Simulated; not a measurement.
# Electron bands of InSe

Two layers of InSe, with a = 4.000 Å in the plane. These bands were computed with PBE and spin–orbit coupling (a plane-wave cutoff of 420 eV and 12 × 12 × 1 k-points). Dots are the computed points. Zero is the top of the valence band.

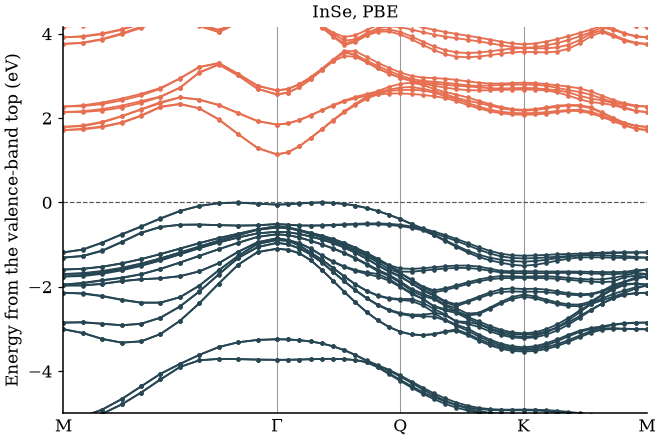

On the lines shown, the highest filled state is between Γ and Q (about 36 % of the way from Γ), the lowest empty one at Γ. That makes an indirect gap of 1.14 eV. Vertical transitions start at 1.19 eV, at Γ. Another maximum, between Γ and M (about 18 % of the way from Γ), lies only 2 meV lower. PBE as a rule gives too small a gap, so the measured one is probably larger.

```
point  highest filled (eV)  lowest empty (eV)  difference (eV)
    M                −1.19               1.72             2.90
    Γ                −0.05               1.14             1.19
    Q                −0.40               2.58             2.98
    K                −1.26               2.08             3.34
```

Cost of the run (SCF, fields at the nuclei and bands, PBE+D3(BJ), spin-orbit, InSe, 8 atoms, k-mesh 12×12×1, cutoff 420 eV): 15 min of wall time on 4 threads of AMD EPYC 7571, shared host.
